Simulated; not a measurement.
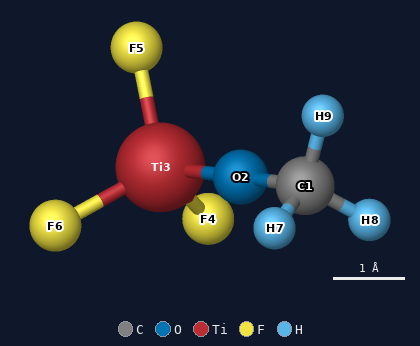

*The input geometry (ball-and-stick view, seen at a tilt; atoms are numbered from 1 in the order of the input). Sticks mark near contacts.*

Bond lengths as drawn: C–H 1.09 Å, C–O 1.39 Å, F–Ti 1.76 Å and O–Ti 1.73 Å.

# Molecular dynamics, with input and output: CH3F3OTi (part 1 of 2)

System: CH3F3OTi, SMILES C[O][Ti]([F])([F])[F].
Method: UKS PBE/6-31G*.

The geometry comes from this level: PBE0-D4/def2-TZVP. Figures and captions count atoms from 1; the log counts them from 0 in places.

The program's output
```
Functional definition: PBE
  name "PBE"
  cite "Perdew, Burke & Ernzerhof, Phys. Rev. Lett. 77, 3865 (1996) doi:10.1103/PhysRevLett.77.3865"
  parent pbe
  parameter kappa = 0.804
  parameter beta = 0.06672455060314922
  exchange = pbe_x(kappa = kappa, mu = beta*pi^2/3)
  correlation = pbe_c(beta = beta)
1224 factors; their error is unknown
mean field evaluation 1: about -34375.0946 eV, gradient 6.0e1 eV
mean field evaluation 2: about -33977.2487 eV, gradient 3.4e2 eV
mean field evaluation 4: about -34384.6482 eV, gradient 2.8e1 eV
mean field evaluation 8: about -34387.5739 eV, gradient 1.6e-1 eV
mean field evaluation 16: about -34387.5099 eV, gradient 9.3e-4 eV
mean field -34387.50986038 eV, -1263.7176786775 hartree, gradient 5.2e-5 eV, S^2 0.000000; 0 other end points of the search recorded, 0 dependent functions left out
the calculation of the forces begins
reference -34387.50993637 eV, -1263.7176814703 hartree; 33, 33 occupied and 84, 84 virtual orbitals, 1224 factors
md step     0: t =     0.00 fs  T =   300.0 K  F+E_penalty+E_count = -34387.50986038 eV  E_kin = 0.271446 eV  conserved = -34387.23841438 eV  (31 SCF iters)
these checks for a lower state are left out or cut short: starts, cluster_reference, orbital_swaps, neighbouring_geometries, increment
1224 factors; their error is unknown
mean field -34387.50043532 eV, -1263.7173323129 hartree, gradient 1.4e-5 eV, S^2 0.000000; 0 other end points of the search recorded, 0 dependent functions left out
the calculation of the forces begins
reference -34387.50051129 eV, -1263.7173351048 hartree; 33, 33 occupied and 84, 84 virtual orbitals, 1224 factors
md step     1: t =     0.50 fs  T =   289.7 K  F+E_penalty+E_count = -34387.50043532 eV  E_kin = 0.262164 eV  conserved = -34387.23827123 eV  (35 SCF iters)
[... from here on the SCF iterations and repeated set-up lines of each step are left out, up to the last step ...]
md step     2: t =     1.00 fs  T =   271.0 K  F+E_penalty+E_count = -34387.48319954 eV  E_kin = 0.245230 eV  conserved = -34387.23796972 eV  (34 SCF iters)
md step     3: t =     1.50 fs  T =   248.9 K  F+E_penalty+E_count = -34387.46283931 eV  E_kin = 0.225208 eV  conserved = -34387.23763102 eV  (34 SCF iters)
md step     4: t =     2.00 fs  T =   229.0 K  F+E_penalty+E_count = -34387.44458794 eV  E_kin = 0.207193 eV  conserved = -34387.23739543 eV  (35 SCF iters)
md step     5: t =     2.50 fs  T =   215.2 K  F+E_penalty+E_count = -34387.43209484 eV  E_kin = 0.194746 eV  conserved = -34387.23734887 eV  (36 SCF iters)
md step     6: t =     3.00 fs  T =   208.5 K  F+E_penalty+E_count = -34387.42610467 eV  E_kin = 0.188624 eV  conserved = -34387.23748102 eV  (36 SCF iters)
md step     7: t =     3.50 fs  T =   206.5 K  F+E_penalty+E_count = -34387.42457958 eV  E_kin = 0.186874 eV  conserved = -34387.23770510 eV  (35 SCF iters)
md step     8: t =     4.00 fs  T =   205.7 K  F+E_penalty+E_count = -34387.42400624 eV  E_kin = 0.186093 eV  conserved = -34387.23791337 eV  (37 SCF iters)
md step     9: t =     4.50 fs  T =   202.2 K  F+E_penalty+E_count = -34387.42102713 eV  E_kin = 0.182991 eV  conserved = -34387.23803575 eV  (36 SCF iters)
md step    10: t =     5.00 fs  T =   194.0 K  F+E_penalty+E_count = -34387.41356939 eV  E_kin = 0.175516 eV  conserved = -34387.23805362 eV  (34 SCF iters)
md step    11: t =     5.50 fs  T =   180.4 K  F+E_penalty+E_count = -34387.40120658 eV  E_kin = 0.163224 eV  conserved = -34387.23798294 eV  (35 SCF iters)
md step    12: t =     6.00 fs  T =   162.6 K  F+E_penalty+E_count = -34387.38496344 eV  E_kin = 0.147112 eV  conserved = -34387.23785108 eV  (34 SCF iters)
md step    13: t =     6.50 fs  T =   142.8 K  F+E_penalty+E_count = -34387.36691188 eV  E_kin = 0.129230 eV  conserved = -34387.23768216 eV  (34 SCF iters)
md step    14: t =     7.00 fs  T =   124.1 K  F+E_penalty+E_count = -34387.34976958 eV  E_kin = 0.112270 eV  conserved = -34387.23749925 eV  (36 SCF iters)
md step    15: t =     7.50 fs  T =   109.6 K  F+E_penalty+E_count = -34387.33648471 eV  E_kin = 0.099149 eV  conserved = -34387.23733603 eV  (28 SCF iters)
md step    16: t =     8.00 fs  T =   102.2 K  F+E_penalty+E_count = -34387.32966805 eV  E_kin = 0.092429 eV  conserved = -34387.23723911 eV  (29 SCF iters)
md step    17: t =     8.50 fs  T =   103.4 K  F+E_penalty+E_count = -34387.33083496 eV  E_kin = 0.093576 eV  conserved = -34387.23725908 eV  (28 SCF iters)
md step    18: t =     9.00 fs  T =   113.0 K  F+E_penalty+E_count = -34387.33964611 eV  E_kin = 0.102226 eV  conserved = -34387.23742017 eV  (33 SCF iters)
md step    19: t =     9.50 fs  T =   128.1 K  F+E_penalty+E_count = -34387.35357434 eV  E_kin = 0.115880 eV  conserved = -34387.23769454 eV  (36 SCF iters)
md step    20: t =    10.00 fs  T =   144.1 K  F+E_penalty+E_count = -34387.36837267 eV  E_kin = 0.130373 eV  conserved = -34387.23799933 eV  (34 SCF iters)
md step    21: t =    10.50 fs  T =   156.0 K  F+E_penalty+E_count = -34387.37937256 eV  E_kin = 0.141149 eV  conserved = -34387.23822363 eV  (35 SCF iters)
md step    22: t =    11.00 fs  T =   160.2 K  F+E_penalty+E_count = -34387.38319040 eV  E_kin = 0.144916 eV  conserved = -34387.23827423 eV  (34 SCF iters)
md step    23: t =    11.50 fs  T =   155.9 K  F+E_penalty+E_count = -34387.37914293 eV  E_kin = 0.141023 eV  conserved = -34387.23811965 eV  (35 SCF iters)
md step    24: t =    12.00 fs  T =   145.8 K  F+E_penalty+E_count = -34387.36970146 eV  E_kin = 0.131888 eV  conserved = -34387.23781330 eV  (34 SCF iters)
md step    25: t =    12.50 fs  T =   135.0 K  F+E_penalty+E_count = -34387.35964030 eV  E_kin = 0.122159 eV  conserved = -34387.23748105 eV  (35 SCF iters)
md step    26: t =    13.00 fs  T =   129.1 K  F+E_penalty+E_count = -34387.35409461 eV  E_kin = 0.116827 eV  conserved = -34387.23726745 eV  (28 SCF iters)
md step    27: t =    13.50 fs  T =   131.6 K  F+E_penalty+E_count = -34387.35636452 eV  E_kin = 0.119104 eV  conserved = -34387.23726046 eV  (28 SCF iters)
md step    28: t =    14.00 fs  T =   142.7 K  F+E_penalty+E_count = -34387.36657971 eV  E_kin = 0.129136 eV  conserved = -34387.23744414 eV  (28 SCF iters)
md step    29: t =    14.50 fs  T =   159.4 K  F+E_penalty+E_count = -34387.38190485 eV  E_kin = 0.144186 eV  conserved = -34387.23771930 eV  (35 SCF iters)
these checks for a lower state are left out or cut short: starts, cluster_reference, orbital_swaps, neighbouring_geometries, increment
1224 factors; their error is unknown
mean field -34387.39801821 eV, -1263.7135685537 hartree, gradient 1.7e-5 eV, S^2 0.000000; 0 other end points of the search recorded, 0 dependent functions left out
the calculation of the forces begins
reference -34387.39809417 eV, -1263.7135713452 hartree; 33, 33 occupied and 84, 84 virtual orbitals, 1224 factors
1224 factors; their error is unknown
mean field evaluation 256: about -34387.3980 eV, gradient 1.4e-1 eV
mean field -34387.39801821 eV, -1263.7135685537 hartree, gradient 1.7e-5 eV, S^2 0.000000; 1 other end points of the search recorded, 0 dependent functions left out
the calculation of the forces begins
reference -34387.39809417 eV, -1263.7135713452 hartree; 33, 33 occupied and 84, 84 virtual orbitals, 1224 factors
md step    30: t =    15.00 fs  T =   176.9 K  F+E_penalty+E_count = -34387.39801821 eV  E_kin = 0.160051 eV  conserved = -34387.23796709 eV  (33 SCF iters)
```

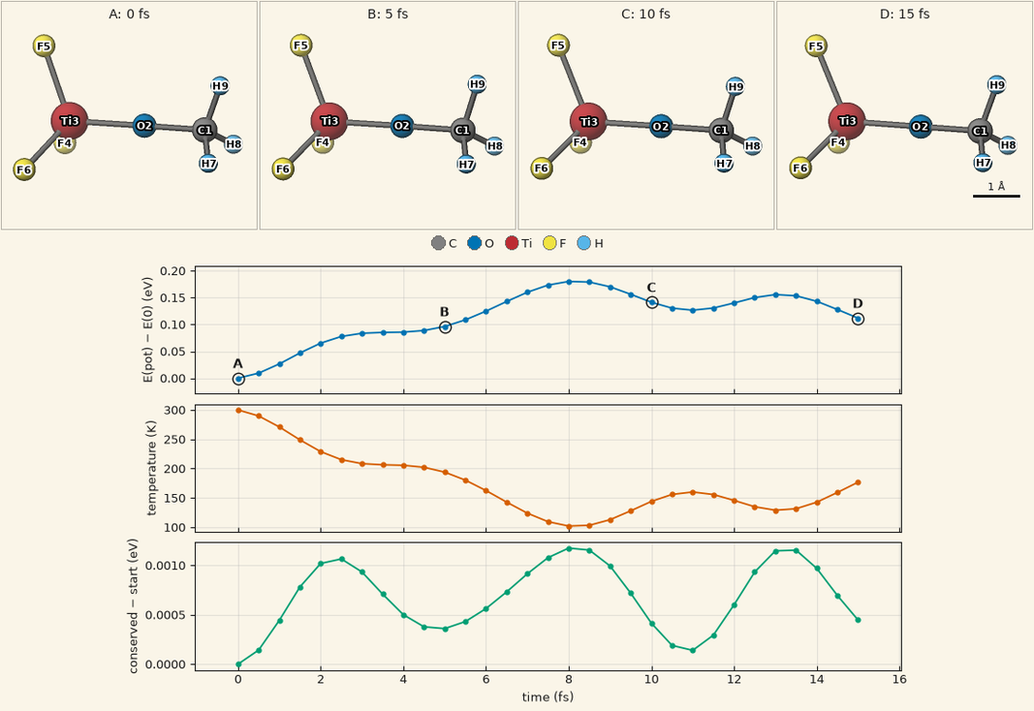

*Frames of the molecular dynamics (ball-and-stick, seen at a tilt) above the curves, on which the letters mark them.*

The trajectory kept here has 31 frames over 15 fs. The temperature starts at 300 K, ranges from 102 to 300 K and averages 137 K over the second half. The potential energy ends 0.112 eV above its first value. The conserved quantity stays within 0.0012 eV. After an unweighted best fit of the last frame on the first, the root-mean-square displacement is 0.05 Å, and F5 has moved furthest (0.07 Å).

```
Total energy: -34387.39809417 eV, -1263.7135713452 hartree
Atom 0 at     0.259352    -1.250602     1.003007 Å, force     1.513595    -0.430271     0.576537 eV/Å
Atom 1 at     0.044771    -0.180449     0.171018 Å, force    -0.011301     0.274129    -0.367796 eV/Å
Atom 2 at    -0.246597     1.125951    -0.923781 Å, force     1.301835     1.991373    -0.296844 eV/Å
Atom 3 at    -1.316538     0.727887    -2.231556 Å, force    -0.456274    -0.319966    -0.461394 eV/Å
Atom 4 at     1.287201     1.790267    -1.612890 Å, force    -0.932185    -0.625353     0.424605 eV/Å
Atom 5 at    -0.928579     2.469112    -0.004692 Å, force    -0.051937    -0.238584    -0.102459 eV/Å
Atom 6 at    -0.059292    -0.986697     2.022774 Å, force    -0.135731    -0.188920     0.170653 eV/Å
Atom 7 at    -0.275884    -2.111556     0.613448 Å, force    -0.340017    -0.609413     0.054523 eV/Å
Atom 8 at     1.371535    -1.498662     1.035158 Å, force    -0.887985     0.147005     0.002175 eV/Å
Dipole moment:     0.038940    -0.614507     0.392499 e Å
```

Trajectory as extended XYZ (Å, eV, eV/Å), 31 frames, from step=0 to step=30
```
9
Properties=species:S:1:pos:R:3:forces:R:3 step=0 time_fs=0.0 energy=-34387.50986 temperature=300.0
C     0.2736   -1.2649    0.9777   -0.0136   0.0654  -0.0509
O     0.0514   -0.1778    0.1327    0.0333  -0.1419   0.1105
Ti   -0.2358    1.1726   -0.9177   -0.0771   0.3584  -0.2789
F    -1.3176    0.6843   -2.2126   -0.0657  -0.0108  -0.0880
F     1.2891    1.7166   -1.5993    0.0843   0.0484  -0.0523
F    -0.9693    2.4790   -0.0007   -0.0458   0.0924   0.0393
H    -0.0929   -1.0327    1.9808   -0.1254   0.0506   0.3889
H    -0.2540   -2.1424    0.5957   -0.1840  -0.3509  -0.1121
H     1.3438   -1.4808    1.0263    0.3939  -0.1116   0.0434
9
Properties=species:S:1:pos:R:3:forces:R:3 step=1 time_fs=0.5 energy=-34387.50044 temperature=289.7
C     0.2714   -1.2646    0.9772    0.5615   0.3271   0.0297
O     0.0512   -0.1754    0.1326    0.0223  -0.3062   0.1923
Ti   -0.2367    1.1695   -0.9174    0.0316   0.5803  -0.3492
F    -1.3168    0.6862   -2.2124   -0.1104  -0.0407  -0.1337
F     1.2902    1.7196   -1.6002   -0.0061   0.0025  -0.0095
F    -0.9679    2.4789   -0.0007   -0.0414   0.0647   0.0286
H    -0.0928   -1.0322    1.9770   -0.1412   0.0999   0.5100
H    -0.2500   -2.1365    0.6081   -0.3757  -0.6601  -0.3140
H     1.3528   -1.4773    1.0240    0.0596  -0.0674   0.0459
9
Properties=species:S:1:pos:R:3:forces:R:3 step=2 time_fs=1.0 energy=-34387.48320 temperature=271.0
C     0.2693   -1.2642    0.9767    1.0810   0.5689   0.1230
O     0.0509   -0.1731    0.1326    0.0132  -0.4753   0.2781
Ti   -0.2376    1.1665   -0.9171    0.1374   0.8029  -0.4199
F    -1.3160    0.6881   -2.2123   -0.1549  -0.0703  -0.1794
F     1.2912    1.7227   -1.6012   -0.0945  -0.0430   0.0323
F    -0.9665    2.4789   -0.0008   -0.0370   0.0368   0.0176
H    -0.0930   -1.0315    1.9745   -0.1433   0.1397   0.5915
H    -0.2470   -2.1321    0.6199   -0.5426  -0.9311  -0.4923
H     1.3620   -1.4739    1.0219   -0.2593  -0.0287   0.0489
9
Properties=species:S:1:pos:R:3:forces:R:3 step=3 time_fs=1.5 energy=-34387.46284 temperature=248.9
C     0.2675   -1.2637    0.9762    1.4960   0.7542   0.2206
O     0.0507   -0.1708    0.1327    0.0066  -0.6456   0.3664
Ti   -0.2385    1.1635   -0.9168    0.2398   1.0246  -0.4903
F    -1.3152    0.6900   -2.2121   -0.1989  -0.0993  -0.2246
F     1.2922    1.7258   -1.6021   -0.1802  -0.0880   0.0730
F    -0.9652    2.4788   -0.0008   -0.0324   0.0089   0.0066
H    -0.0936   -1.0305    1.9734   -0.1303   0.1666   0.6246
H    -0.2453   -2.1300    0.6304   -0.6610  -1.1227  -0.6291
H     1.3706   -1.4706    1.0198   -0.5396   0.0014   0.0527
9
Properties=species:S:1:pos:R:3:forces:R:3 step=4 time_fs=2.0 energy=-34387.44459 temperature=229.0
C     0.2659   -1.2630    0.9757    1.7719   0.8496   0.3138
O     0.0505   -0.1686    0.1328    0.0026  -0.8135   0.4552
Ti   -0.2394    1.1606   -0.9165    0.3385   1.2434  -0.5595
F    -1.3145    0.6918   -2.2120   -0.2421  -0.1278  -0.2692
F     1.2932    1.7288   -1.6030   -0.2630  -0.1322   0.1124
F    -0.9638    2.4787   -0.0008   -0.0278  -0.0189  -0.0044
H    -0.0945   -1.0290    1.9738   -0.1024   0.1786   0.6059
H    -0.2451   -2.1305    0.6395   -0.7116  -1.2003  -0.7111
H     1.3778   -1.4673    1.0179   -0.7660   0.0212   0.0570
9
Properties=species:S:1:pos:R:3:forces:R:3 step=5 time_fs=2.5 energy=-34387.43209 temperature=215.2
C     0.2647   -1.2622    0.9753    1.8925   0.8360   0.3965
O     0.0502   -0.1666    0.1329    0.0011  -0.9751   0.5422
Ti   -0.2403    1.1578   -0.9163    0.4332   1.4573  -0.6264
F    -1.3137    0.6937   -2.2119   -0.2844  -0.1555  -0.3129
F     1.2942    1.7319   -1.6040   -0.3425  -0.1754   0.1501
F    -0.9624    2.4787   -0.0008   -0.0232  -0.0463  -0.0154
H    -0.0957   -1.0272    1.9756   -0.0616   0.1753   0.5376
H    -0.2467   -2.1340    0.6468   -0.6855  -1.1464  -0.7334
H     1.3833   -1.4640    1.0161   -0.9296   0.0302   0.0616
9
Properties=species:S:1:pos:R:3:forces:R:3 step=6 time_fs=3.0 energy=-34387.42610 temperature=208.5
C     0.2639   -1.2612    0.9750    1.8608   0.7154   0.4668
O     0.0500   -0.1647    0.1331    0.0020  -1.1266   0.6253
Ti   -0.2412    1.1550   -0.9161    0.5238   1.6639  -0.6900
F    -1.3131    0.6955   -2.2118   -0.3254  -0.1823  -0.3555
F     1.2951    1.7349   -1.6049   -0.4184  -0.2174   0.1862
F    -0.9611    2.4786   -0.0008   -0.0187  -0.0732  -0.0262
H    -0.0970   -1.0249    1.9787   -0.0115   0.1577   0.4272
H    -0.2499   -2.1401    0.6524   -0.5866  -0.9661  -0.7002
H     1.3865   -1.4605    1.0145   -1.0260   0.0285   0.0664
9
Properties=species:S:1:pos:R:3:forces:R:3 step=7 time_fs=3.5 energy=-34387.42458 temperature=206.5
C     0.2634   -1.2601    0.9747    1.6953   0.5099   0.5261
O     0.0498   -0.1629    0.1335    0.0047  -1.2648   0.7021
Ti   -0.2420    1.1523   -0.9159    0.6101   1.8612  -0.7490
F    -1.3124    0.6974   -2.2118   -0.3649  -0.2080  -0.3966
F     1.2960    1.7379   -1.6058   -0.4904  -0.2580   0.2204
F    -0.9597    2.4785   -0.0009   -0.0143  -0.0993  -0.0367
H    -0.0983   -1.0222    1.9829    0.0435   0.1282   0.2864
H    -0.2545   -2.1486    0.6563   -0.4309  -0.6859  -0.6237
H     1.3872   -1.4570    1.0130   -1.0532   0.0166   0.0710
9
Properties=species:S:1:pos:R:3:forces:R:3 step=8 time_fs=4.0 energy=-34387.42401 temperature=205.7
C     0.2633   -1.2589    0.9746    1.4232   0.2542   0.5772
O     0.0495   -0.1614    0.1339    0.0087  -1.3869   0.7708
Ti   -0.2428    1.1497   -0.9158    0.6923   2.0471  -0.8025
F    -1.3118    0.6992   -2.2118   -0.4026  -0.2325  -0.4360
F     1.2968    1.7408   -1.6066   -0.5583  -0.2970   0.2527
F    -0.9584    2.4785   -0.0009   -0.0102  -0.1245  -0.0470
H    -0.0995   -1.0193    1.9877    0.0989   0.0902   0.1289
H    -0.2601   -2.1588    0.6587   -0.2412  -0.3450  -0.5196
H     1.3855   -1.4535    1.0117   -1.0108  -0.0055   0.0755
9
Properties=species:S:1:pos:R:3:forces:R:3 step=9 time_fs=4.5 energy=-34387.42103 temperature=202.2
C     0.2635   -1.2576    0.9746    1.0734  -0.0150   0.6225
O     0.0493   -0.1601    0.1345    0.0135  -1.4908   0.8292
Ti   -0.2436    1.1472   -0.9157    0.7702   2.2193  -0.8493
F    -1.3113    0.7009   -2.2119   -0.4383  -0.2556  -0.4735
F     1.2975    1.7437   -1.6074   -0.6220  -0.3343   0.2830
F    -0.9570    2.4784   -0.0009   -0.0063  -0.1485  -0.0570
H    -0.1005   -1.0161    1.9928    0.1503   0.0474  -0.0313
H    -0.2663   -2.1697    0.6599   -0.0411   0.0151  -0.4036
H     1.3813   -1.4500    1.0106   -0.8996  -0.0374   0.0799
9
Properties=species:S:1:pos:R:3:forces:R:3 step=10 time_fs=5.0 energy=-34387.41357 temperature=194.0
C     0.2638   -1.2563    0.9747    0.6725  -0.2666   0.6620
O     0.0491   -0.1589    0.1352    0.0182  -1.5747   0.8759
Ti   -0.2443    1.1448   -0.9157    0.8441   2.3761  -0.8884
F    -1.3108    0.7026   -2.2120   -0.4719  -0.2773  -0.5087
F     1.2982    1.7466   -1.6082   -0.6814  -0.3698   0.3111
F    -0.9556    2.4782   -0.0010   -0.0027  -0.1713  -0.0665
H    -0.1011   -1.0128    1.9979    0.1940   0.0032  -0.1814
H    -0.2726   -2.1806    0.6601    0.1494   0.3589  -0.2882
H     1.3749   -1.4465    1.0096   -0.7222  -0.0787   0.0843
```

The run behind this (9 atoms in its input) needed 81 s of wall time on 4 threads of Arm Neoverse V1. Command: `dft run in.yaml --threads 4 --pin off --events-out ev --progress --plain --max-ram 11315MiB`. The host was shared, and the program was a development build.
